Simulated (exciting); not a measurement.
# RbCdF3: the F K edge from the Bethe–Salpeter equation, part 2 of 2

Aim: the F K absorption edge of RbCdF3 with the electron–hole interaction treated explicitly, and what each term of the kernel does.

exciting sodium; X-ray absorption, core-level Bethe-Salpeter equation, exchange and statically screened direct term, Tamm-Dancoff, all-electron LAPW+lo LDA.

So far. Step 5 (Independent particles): Maxima (height): 7.3 eV (0.63), 9.1 eV (0.38), 10.7 eV (0.32), 16.8 eV (0.28) and 22.6 eV (0.29); 3 lower ones aren't listed. The spectrum differs from the singlet run by 76 % r.m.s. Moving the earlier curve by +3.8 eV leaves 37 %. The highest maximum lies at 7.3 eV (0.63), against 2.8 eV (1.00). Step 6 (Exchange alone): Maxima (height): 7.3 eV (0.62), 9.1 eV (0.39), 10.7 eV (0.32), 16.8 eV (0.28) and 22.6 eV (0.29); 3 lower ones aren't listed.

## 8. Ground state with other settings

Level of this step: all-electron LAPW+lo DFT, LDA, ZORA valence, Dirac core, self-consistent field (exciting).

In this try the input is made faulty on purpose, to show what that does.

Contents of input.xml:

```
<input>
  <title>RbCdF3</title>
  <structure speciespath="." autormt="false" epslat="1.0e-5">
    <crystal>
      <basevect>8.3620016849 0.0000000000 0.0000000000</basevect>
      <basevect>0.0000000000 8.3620016849 0.0000000000</basevect>
      <basevect>0.0000000000 0.0000000000 8.3620016849</basevect>
    </crystal>
    <species speciesfile="Cd.xml" rmt="2.240">
      <atom coord="0.5000000000 0.5000000000 0.5000000000"/>
    </species>
    <species speciesfile="Rb.xml" rmt="2.464">
      <atom coord="0.0000000000 0.0000000000 0.0000000000"/>
    </species>
    <species speciesfile="F.xml" rmt="1.816">
      <atom coord="0.5000000000 0.5000000000 0.0000000000"/>
      <atom coord="0.5000000000 0.0000000000 0.5000000000"/>
      <atom coord="0.0000000000 0.5000000000 0.5000000000"/>
    </species>
  </structure>
  <groundstate do="fromscratch" xctype="LDA_PW" ngridk="3 3 3" rgkmax="7" gmaxvr="14" nempty="8" swidth="0.001" maxscl="3" epsengy="1e-5"/>
</input>
```

Contents of SPECIES.xml, added lines:

```
<lo l="L">  <!-- L = 0, 1, 2 -->
  <wf matchingOrder="0" trialEnergy="0.1500" searchE="false"/>
  <wf matchingOrder="1" trialEnergy="0.1500" searchE="false"/>
  <wf matchingOrder="0" trialEnergy="0.9000" searchE="false"/>
</lo>
```

Launch:

```sh
$ OMP_NUM_THREADS=1 mpirun -n 4 exciting
```

Numbers of over 12 decimals in the logs are rounded to 6 here.

Output:

```text
EXCITING SODIUM started
********************************************************************************
* Ground-state run starting from atomic densities                              *
********************************************************************************
+ Starting initialization                                                      +
[... lattice and species ...]
 Spin treatment                             :    spin-unpolarised
 Number of Bravais lattice symmetries       :      48
 Number of crystal symmetries               :      48
 k-point grid                               :       3    3    3
 Total number of k-points                   :       4
 k-point set is reduced with crystal symmetries
 R^MT_min * |G+k|_max (rgkmax)              :       7.00000000
 Species with R^MT_min                      :       3 (F)
 Maximum |G+k| for APW functions            :       3.85462555
 Maximum |G| for potential and density      :      14.00000000
 G-vector grid sizes                        :      40    40    40
 Total number of G-vectors                  :   27201
 Maximum angular momentum used for
     APW functions                          :       8
     computing H and O matrix elements      :       8
     potential and density                  :       8
     inner part of muffin-tin               :       2
 Total nuclear charge                       :    -112.00000000
 Total electronic charge                    :     112.00000000
 Total core charge                          :      64.00000000
 Total valence charge                       :      48.00000000
 Number of empty states                     :       8
 Total number of valence states             :      33
 Maximum Hamiltonian size                   :     667
 Maximum number of plane-waves              :     587
 Total number of local-orbitals             :      80
 Exchange-correlation type                  :       3
     Perdew-Wang, Phys. Rev. B 45, 13244 (1992)
 Smearing scheme                            :    Gaussian
 Smearing width                             :       0.00100000
 Using multisecant Broyden potential mixing
+ Ending initialization                                                        +
********************************************************************************
* Groundstate module started                                                   *
********************************************************************************
 Output level for this task is set to normal
+ Self-consistent loop started                                                 +
 Density and potential initialised from atomic data
+ SCF iteration number :    1                                                  +
 Total energy                               :     -8866.22763519
 _______________________________________________________________
[...]
Coulomb energy                             :    -17810.53360667
 Exchange energy                            :      -266.76183734
 Correlation energy                         :        -9.92654529
 DOS at Fermi energy (states/Ha/cell)       :         0.00000000
 Electron charges :
     core                                   :        64.00000000
     core leakage                           :         0.00187670
     valence                                :        48.00000000
     interstitial                           :         4.87388782
     charge in muffin-tin spheres :
                  atom     1    Cd          :        45.72010365
                  atom     2    Rb          :        35.13419772
                  atom     3     F          :         8.75727027
[...]
total charge in muffin-tins            :       107.12611218
     total charge                           :       112.00000000
 Estimated fundamental gap                  :         0.13981901
        valence-band maximum at    3      0.3333  0.3333  0.0000
     conduction-band minimum at    1      0.0000  0.0000  0.0000
 RMS change in effective potential (target) :  0.471855E-01  ( 0.100000E-05)
 Absolute change in total energy   (target) :   1.07134      ( 0.100000E-04)
 Charge distance                   (target) :  0.115397E-01  ( 0.100000E-04)
+ Reached self-consistent loops maximum :    3                                 +
 Total energy                               :     -8867.26048990
 _______________________________________________________________
 Fermi energy                               :         0.04807041
 Kinetic energy                             :      9219.15742349
 Coulomb energy                             :    -17809.86813198
 Exchange energy                            :      -266.62873882
 Correlation energy                         :        -9.92104259
 DOS at Fermi energy (states/Ha/cell)       :         0.00000000
 Electron charges :
     core                                   :        64.00000000
     core leakage                           :         0.00187364
     valence                                :        48.00000000
     interstitial                           :         5.00517732
     charge in muffin-tin spheres :
                  atom     1    Cd          :        45.76232721
                  atom     2    Rb          :        35.15018014
[...]
atom     4     F          :         8.69410511
                  atom     5     F          :         8.69410511
     total charge in muffin-tins            :       106.99482268
     total charge                           :       112.00000000
 Estimated fundamental gap                  :         0.13063313
        valence-band maximum at    3      0.3333  0.3333  0.0000
     conduction-band minimum at    1      0.0000  0.0000  0.0000
+ Self-consistent loop stopped                                                 +
 STATE.OUT is written
********************************************************************************
* Groundstate module stopped                                                   *
********************************************************************************
 Total time spent (seconds)                 :         8.47
- CAUTION! Warnings have been written in file WARNING.OUT !                    -
| EXCITING SODIUM stopped                                                      =
```

The job ended after 10 s (4 MPI ranks of Arm Neoverse V1, shared host).

No converged result was reached; the numbers in the log don't describe the system.

The fault put into the input: the self-consistent loop is cut at three steps.

## 9. The levels of theory side by side

| level | curve passes 0.15 (eV) | highest maximum (eV) | its height |
| --- | --- | --- | --- |
| IP | 2.0 | 7.3 | 0.63 |
| RPA | 2.0 | 7.3 | 0.62 |
| singlet | -1.3 | 2.8 | 1.00 |

| E (eV) | IP | RPA | singlet |
| --- | --- | --- | --- |
| -4.0 | 0.01 | 0.01 | 0.02 |
| -3.0 | 0.01 | 0.01 | 0.03 |
| -2.0 | 0.01 | 0.01 | 0.07 |
| -1.0 | 0.02 | 0.02 | 0.24 |
| 0.0 | 0.03 | 0.03 | 0.61 |
| 1.0 | 0.06 | 0.06 | 0.33 |
| 2.0 | 0.16 | 0.15 | 0.42 |
| 3.0 | 0.25 | 0.25 | 0.90 |
| 4.0 | 0.21 | 0.21 | 0.58 |
| 5.0 | 0.35 | 0.34 | 0.47 |
| 6.0 | 0.45 | 0.44 | 0.28 |
| 7.0 | 0.60 | 0.60 | 0.19 |
| 8.0 | 0.46 | 0.46 | 0.23 |
| 9.0 | 0.38 | 0.38 | 0.16 |
| 10.0 | 0.34 | 0.34 | 0.15 |
| 11.0 | 0.30 | 0.30 | 0.13 |
| 12.0 | 0.22 | 0.23 | 0.11 |
| 13.0 | 0.15 | 0.15 | 0.20 |
| 14.0 | 0.12 | 0.12 | 0.27 |
| 15.0 | 0.23 | 0.23 | 0.17 |
| 16.0 | 0.26 | 0.27 | 0.13 |
| 17.0 | 0.27 | 0.27 | 0.11 |
| 18.0 | 0.17 | 0.17 | 0.13 |
| 19.0 | 0.17 | 0.17 | 0.14 |
| 20.0 | 0.16 | 0.16 | 0.16 |
| 21.0 | 0.15 | 0.15 | 0.22 |
| 22.0 | 0.23 | 0.23 | 0.18 |
| 23.0 | 0.27 | 0.27 | 0.16 |

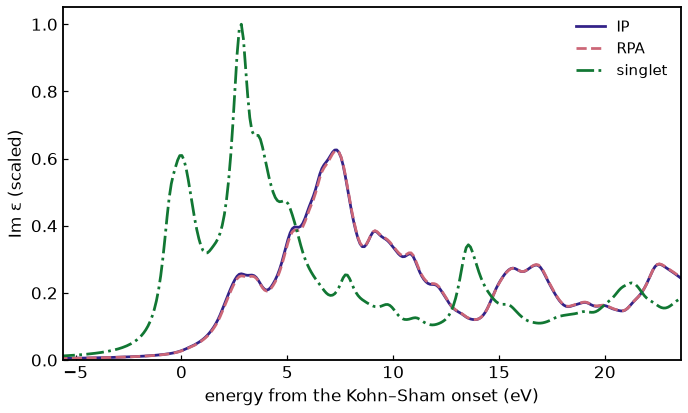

The spectrum at each level.

## 10. Results

| Property | Result |
| --- | --- |
| absorber and edge | F K, atom 3 |
| surroundings | 2 Cd at 2.21 Å (linear, site symmetry 4/mmm) |
| first bright state | -0.53 eV from the Kohn–Sham onset, on this mesh |
| highest maximum | 2.8 eV |
| cost of the BSE run | 25 min on 4 MPI ranks of Arm Neoverse V1, shared host; the last task ran on as many threads |

Is a core exciton bound? Yes on this mesh: the first bright state (over 5 % of the brightest) lies at -0.53 eV from the Kohn–Sham onset and at -0.89 eV from the lowest bare transition of its own mesh; weaker or dark states reach down to -1.06 eV. Exchange alone changes the independent-particle spectrum by 1.4 % r.m.s. A mesh of 64 points doesn't converge binding energies, and fine structure above the first lines is partly noise of the mesh. Exchange and the short-range direct term aren't converged in the kernel cutoff. The zero comes from the unshifted 3×3×3 ground-state mesh; it is exact only where the band minimum lies on that mesh. The Kohn–Sham onset, 651 eV, is no photon energy: the scale needs a rigid shift. Bands and screening come from semilocal DFT, whose small gap overscreens. Vibrations and energy-dependent lifetimes are left out. The structure is a Materials Project entry, computed there, and may be a hypothetical form.

[Banner, clock and machine lines of the logs are left out without a mark of their own.]

[Logs are printed without paths, hosts, clocks, repeated set-up lines and the standing remarks that a program may print on its own settings, such as how far it seeks lower states.]

[Hosts, paths, dates, database ids (printed as entryN), source tags and the programs' standing remarks are cut or masked in the printed files.]
